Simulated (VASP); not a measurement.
# Which axis? Three views of In₂O₃

In₂O₃ (space group R3̄c, No. 167), with a = 5.470 Å and c = 14.388 Å. Cell and atoms were relaxed with LDA in VASP.

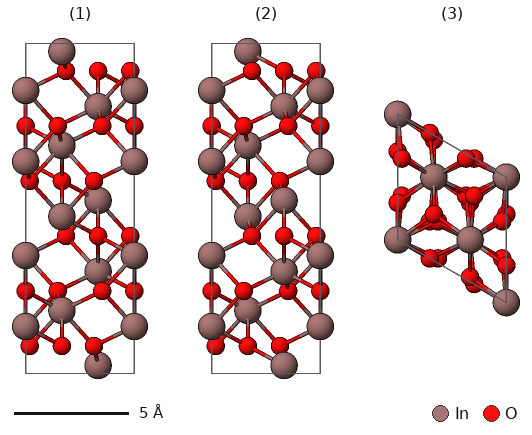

**Which panel looks down c?** Panel (3). Down c the outline of a hexagonal cell is a rhombus with angles of 60° and 120°, 5.47 Å on a side. The other two show rectangles of 4.74 by 14.39 Å, since a and b make an angle of 120° and so one of them is seen foreshortened.

Atoms that lie behind one another merge in such a view: the 46 balls drawn show at 36 places down a, 36 places down b and 28 places down c.

Cost of the run (VASP, cell relaxation, LDA, In2O3, 10 atoms, k-mesh 6×6×6, cutoff 520 eV): 97 s of wall time on 16 MPI ranks of Intel Xeon 6975P-C (Granite Rapids), shared host.
